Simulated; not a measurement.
# Band structure of WTe₂

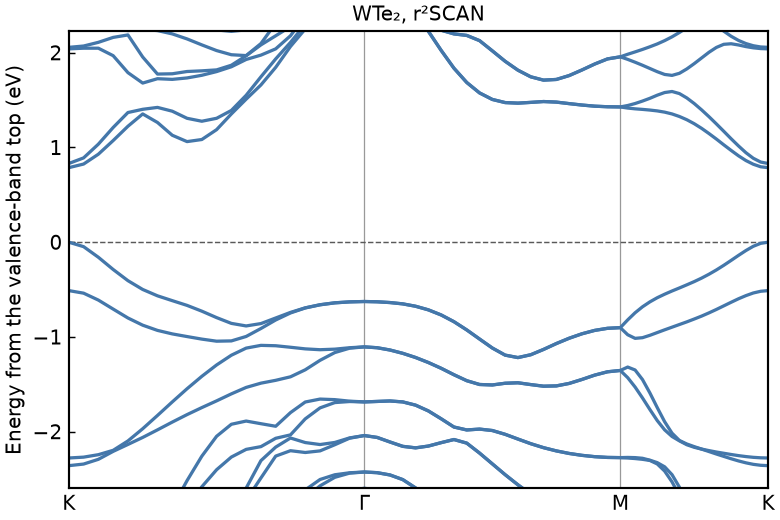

A single layer of WTe₂ with a hexagonal cell, 3.6 Å from its lowest to its highest nuclei, a = 3.561 Å in the plane. The plot shows bands calculated with the r²SCAN functional and spin–orbit coupling (a plane-wave cutoff of 500 eV and 12 × 12 × 1 k-points). Zero is the top of the valence band.

Both band edges lie at K on this path. The smallest gap on the path, 0.79 eV, is a vertical one to within 0.01 eV.

Run time: 3.9 min on 2 threads of Arm Neoverse V2, shared host (SCF and bands, r2SCAN, spin-orbit, Te2W, 3 atoms, k-mesh 12×12×1, cutoff 500 eV).
